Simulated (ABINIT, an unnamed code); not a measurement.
# Excitons of LiF (P6_3mc): kernels and approximations, part 3 of 3

How far does the k mesh set the exciton binding of LiF (P6_3mc)?

ABINIT 10.8.3.22 (patched build) and the unnamed code; LDA and many-body steps on it, plane waves. Known limits of the many-body steps: not at the basis limit; coarse k mesh; bindings not settled in the k mesh.

So far. Step 13 (Empty states on the mesh, 6×6×4 mesh, 26 bands): On this mesh the gap is 7.768 eV.

### Step 14. Denser, shifted k mesh (6×6×4)

This step: Bethe-Salpeter equation on LDA with a scissors shift, plane waves, norm-conserving pseudopotentials.

run.abi

```
acell 3*1.0 Angstrom
rprim 
  3.060939817494 -0.000000000024 0.000000000000
  -1.530469908727 2.650851641417 0.000000000000
  0.000000000000 0.000000000000 4.807324570000
ntypat 2
znucl 3 9
natom 4
typat 1 1 2 2
xred 
  0.333333333333 0.666666666667 0.381154260000
  0.666666666667 0.333333333333 0.881154260000
  0.333333333333 0.666666666667 0.993843740000
  0.666666666667 0.333333333333 0.493843740000
pp_dirpath "pseudos"
pseudos "Li.upf, F.upf"
ecut 36
ngkpt 6 6 4
nshiftk 1
shiftk 0.11 0.21 0.31
kptopt 3
chksymbreak 0
istwfk *1
occopt 1
irdwfk 1
optdriver 99
bs_calctype 1
mbpt_sciss 4.695 eV
bs_loband 5
nband 12
bs_exchange_term 1
bs_coulomb_term 21
bs_coupling 0
bs_algorithm 2
bs_freq_mesh 0 18 0.1 eV
zcut 0.15 eV
ecuteps 3
ecutwfn 18
inclvkb 2
mdf_epsinf 1.92
irdden 1
bs_haydock_niter 300
bs_haydock_tol -0.02 0
indata_prefix "in"
outdata_prefix "out"
tmpdata_prefix "tmp"
```

Launch:

```bash
abinit run.abi > log
```

Numbers of over 12 decimals in the logs are rounded to 6 here.

Output:

```text
.Version 10.8.3.22 of ABINIT. v10.8.2 released Aug 2026.

 Symmetries : space group P6_3 m c (#186); Bravais hP (primitive hexag.)
[... echo of the input left out ...]
== DATASET  1 ==================================================================
-   mpi_nproc: 1, omp_nthreads: -1 (-1 if OMP is not activated)

--- !DatasetInfo
iteration_state: {dtset: 1, }
dimensions: {natom: 4, nkpt: 144, mband: 12, nsppol: 1, nspinor: 1, nspden: 1, mpw: 988, }
cutoff_energies: {ecut:  18.0, pawecutdg:  -1.0, }
[...]
0.1000   1.4329   0.0001   1.3024   0.0000   1.3986   0.0001
   0.2000   1.4331   0.0002   1.3024   0.0001   1.3987   0.0002
[...]
0.8000   1.4354   0.0009   1.3032   0.0003   1.4004   0.0007
   0.9000   1.4360   0.0010   1.3034   0.0003   1.4009   0.0008

== END DATASET(S) ==============================================================
================================================================================

 -outvars: echo values of variables after computation  --------
           etotal      0.0000000000E+00
            nband          12
             nkpt         144
          spgroup         186
 [... the other variables as echoed above ...]

 Calculation completed.
```

Numbers from this step:

```yaml
direct_gap_of_the_transition_levels: 12.46 eV
transitions_in_the_window: 1728
coulomb_term_of_one_mesh_cell: 1.197 eV
```

### Step 15. Screening cutoff above the file's

run.abi, as its differences from that of step 14:

```diff
@@ -17,6 +17,6 @@
 ecut 36
-ngkpt 6 6 4
+ngkpt 3 3 2
 nshiftk 1
-shiftk 0.11 0.21 0.31
-kptopt 3
+shiftk 0 0 0
+kptopt 1
 chksymbreak 0
@@ -31,14 +31,11 @@
 bs_exchange_term 1
-bs_coulomb_term 21
+bs_coulomb_term 11
 bs_coupling 0
-bs_algorithm 2
-bs_freq_mesh 0 18 0.1 eV
+bs_algorithm 1
+bs_freq_mesh 0 15 0.1 eV
 zcut 0.15 eV
-ecuteps 3
+ecuteps 10.8
 ecutwfn 18
 inclvkb 2
-mdf_epsinf 1.92
-irdden 1
-bs_haydock_niter 300
-bs_haydock_tol -0.02 0
+irdscr 1
 indata_prefix "in"
```

Launch:

```bash
abinit run.abi > log
```

Output:

```text
.Version 10.8.3.22 of ABINIT. v10.8.2 released Aug 2026.

 Symmetries : space group P6_3 m c (#186); Bravais hP (primitive hexag.)
[... echo of the input left out ...]
== DATASET  1 ==================================================================
-   mpi_nproc: 1, omp_nthreads: -1 (-1 if OMP is not activated)

--- !DatasetInfo
iteration_state: {dtset: 1, }
dimensions: {natom: 4, nkpt: 6, mband: 12, nsppol: 1, nspinor: 1, nspden: 1, mpw: 978, }
cutoff_energies: {ecut:  18.0, pawecutdg:  -1.0, }
electrons: {nelect:   2.00000000E+01, charge:   0.00000000E+00, occopt:   1.00000000E+00, tsmear:   1.00000000E-02, }

 Exciton: Calculation of dielectric properties by solving the Bethe-Salpeter equation
 in frequency domain and reciprocal space on a transitions basis set.
 Based on a program developed by L. Reining, V. Olevano, F. Sottile,
 S. Albrecht, and G. Onida. Incorporated in ABINIT by M. Giantomassi.

.Using double precision arithmetic ; gwpc =  8

[... cell and pseudopotentials left out ...]
--------------------------------------------------------------------------------

 ==== K-mesh for the wavefunctions ====
 Number of points in the irreducible wedge :     6
[... list of points left out ...]
 Together with 12 symmetry operations and time-reversal symmetry
 yields    18 points in the full Brillouin Zone.

 ==== Q-mesh for the screening function ====
 Number of points in the irreducible wedge :     6
[... list of points left out ...]
 Together with 12 symmetry operations and time-reversal symmetry
 yields    18 points in the full Brillouin Zone.

 vcoul_init : cutoff-mode = AUXILIARY_FUNCTION
 q-points for optical limit:   1
     1)      0.000010    0.000020    0.000030
 setmesh: FFT mesh size selected  =    18x   18x   30
[...]
average of density, n =  0.075818
 r_s =    1.4657
 omega_plasma =   26.5609 [eV]

. Writing resonant excitonic Hamiltonian on file out_BSR; file size=   0.00 [Gb].
 Direct diagonalization of the resonant excitonic Hamiltonian, Matrix size= 216
. Using LAPACK sequential version.
 Excitonic eigenvalues in eV up to n=   32
   9.79816   9.91878   9.91897  10.18134  10.18159  11.74174  11.74341  11.74436
  11.75851  11.77175  11.77270  11.88974  11.89069  11.89529  11.89605  12.00485
  12.00723  12.01777  12.21479  12.21799  12.41551  12.41768  12.42118  12.49420
  12.49722  12.53076  12.53296  12.62638  12.63412  12.66245  12.73370  12.73578

 First excitonic eigenvalue=    9.80 [eV]
 Last  excitonic eigenvalue=   17.86 [eV]

 GW  direct gap      12.32  0.00 [eV]
 EXC direct gap       9.80  0.00 [eV]
 EXC binding energy   2.53  0.00 [eV]

 Excitonic eigenvalues up to the GW energy gap [eV]
  1 (  9.80  0.00)
  2 (  9.92  0.00)
  3 (  9.92  0.00)
[...]
19 ( 12.21  0.00)
 20 ( 12.22  0.00)

 Macroscopic dielectric function:
 omega [eV] <KS_RPA_nlf>  <GW_RPA_nlf>  <BSE>
   0.0000   1.4287   0.0000   1.2978   0.0000   1.3936   0.0000
   0.1000   1.4287   0.0001   1.2979   0.0000   1.3937   0.0001
   0.2000   1.4288   0.0002   1.2979   0.0001   1.3938   0.0002
[...]
0.8000   1.4312   0.0010   1.2987   0.0003   1.3956   0.0007
   0.9000   1.4319   0.0011   1.2989   0.0003   1.3961   0.0008

 Writing KS-RPA macroscopic dielectric function without local fields to file: out_RPA_NLF_MDF
 Writing GW-RPA macroscopic dielectric function without local fields to file: out_GW_NLF_MDF
 Writing EXC Macroscopic dielectric function to file: out_EXC_MDF

== END DATASET(S) ==============================================================
================================================================================

 -outvars: echo values of variables after computation  --------
           etotal      0.0000000000E+00
            nband          12
             nkpt           6
          spgroup         186
 [... the other variables as echoed above ...]

 Calculation completed.
```

The run ended normally, though the input holds a fault or crude settings.

The fault put into this input: screening cutoff above the file's.

### Step 16. The runs together

| run | mesh | transitions | broadening (eV) | direct gap (eV) | lowest state (eV) | binding (eV) | mesh cell's term (eV) | tallest peak (eV) | height |
| --- | --- | --- | --- | --- | --- | --- | --- | --- | --- |
| excitons | 3×3×2 | 216 | 0.15 | 12.324 | 9.798 | 2.526 | 2.494 | 9.90 | 4.15 |
| triplet (no exchange term) | 3×3×2 | 216 | 0.15 | 12.324 | 9.740 | 2.584 | 2.494 | - | - |
| beyond Tamm-Dancoff | 3×3×2 | 216 | 0.15 | 12.324 | 9.800 | 2.524 | 2.494 | 9.90 | 4.14 |
| RPA with local fields (no direct term) | 3×3×2 | 216 | 0.15 | 12.324 | - | - | - | 15.80 | 6.46 |
| model screening | 3×3×2 | 216 | 0.15 | 12.324 | - | - | 2.395 | 11.90 | 3.96 |
| denser, shifted k mesh (3×3×4) | 3×3×4 | 432 | 0.15 | 12.631 | - | - | 1.901 | 10.50 | 5.51 |
| denser, shifted k mesh (6×6×4) | 6×6×4 | 1728 | 0.15 | 12.464 | - | - | 1.197 | 10.40 | 6.02 |

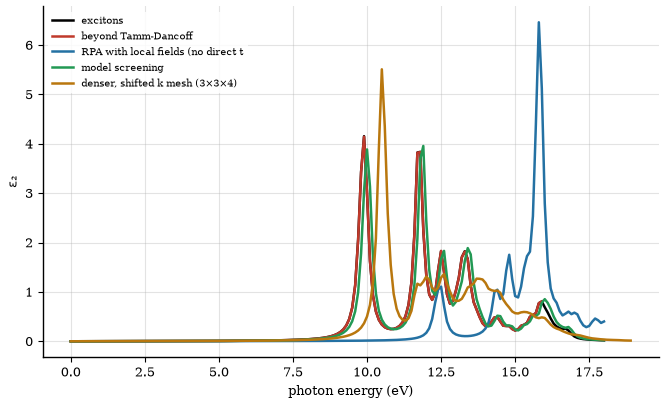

The spectra of the runs.

### Step 17. Summary of results

```
excitons                               : lowest state 9.798 eV (not settled in the k mesh)
triplet (no exchange term)             : lowest state 9.740 eV (not settled in the k mesh)
beyond Tamm-Dancoff                    : lowest state 9.800 eV (not settled in the k mesh)
RPA with local fields (no direct term) : tallest peak 15.8 eV
model screening                        : tallest peak 11.9 eV
denser, shifted k mesh (3×3×4)         : tallest peak 10.5 eV
denser, shifted k mesh (6×6×4)         : tallest peak 10.4 eV
```

**Reading.** On the 3×3×2 mesh the lowest exciton lies at 9.798 eV, 2.526 eV below the direct gap; one cell of the mesh carries a screened Coulomb term of 2.49 eV by a cubic estimate, rough for this lattice, so this binding is not shown settled. Triplet (no exchange term), against «excitons (3×3×2)»: the lowest state moves by −0.058 eV (keys changed: bs_exchange_term and bs_freq_mesh). Triplets are dark. Beyond Tamm-Dancoff, against «excitons (3×3×2)»: the lowest state stays within 0.01 eV (keys changed: bs_coupling and bs_freq_mesh). RPA with local fields (no direct term), against «excitons (3×3×2)»: the tallest peak goes from 9.90 eV to 15.80 eV (keys changed: bs_coulomb_term, bs_algorithm, bs_haydock_niter and bs_haydock_tol). Model screening, against «excitons (3×3×2)»: the tallest peak goes from 9.90 eV to 11.90 eV (keys changed: bs_coulomb_term, bs_algorithm, irdscr, mdf_epsinf, irdden, bs_haydock_niter and bs_haydock_tol). Denser, shifted k mesh (3×3×4), against «model screening (3×3×2)»: the tallest peak goes from 11.90 eV to 10.50 eV (keys changed: ngkpt, shiftk, kptopt, bs_freq_mesh and ecuteps). Denser, shifted k mesh (6×6×4), against «denser, shifted k mesh (3×3×4)»: the tallest peak goes from 10.50 eV to 10.40 eV (keys changed: ngkpt and bs_freq_mesh). For «beyond Tamm-Dancoff» the program prints the energy to 0.01 eV alone, so further digits and smaller shifts mean nothing. A rigid shift treats all transitions alike. In the G0W0 table the openings from the upper filled bands to the empty bands at the same k run from +4.70 to +5.46 eV (median +5.08), where the shift is +4.70 eV, so peaks stand off by such differences. Lines within a few meV of each other can be one level split by numerical noise, or distinct levels. Screening is static and electronic alone, and only transitions inside the band window count. The 3×3×2 mesh is coarse for this cell, which bears on the long-range parts of exchange and screening.

[Paths, hosts, dates, memory and timing lines, banners, echoed tables and standing remarks are left out of the program output.]

[Logs are printed without paths, hosts, clocks, repeated set-up lines and the standing remarks that a program may print on its own settings, such as how far it seeks lower states.]

[Runs of the session that timed out or met a known fault of the program may be left out.]

[Hosts, paths, dates, database ids (printed as entryN), source tags and the programs' standing remarks are cut or masked in the printed files.]

[G0W0 gaps are taken among the corrected bands and points alone; a level outside them can change the order at an edge.]

[Where the unnamed code stands beside ABINIT at settings called matched, ABINIT's density can come from a denser mesh and the files from another edition; pairs whose starting gaps differed by over 0.03 eV were left out, so agreement reads better than it is.]
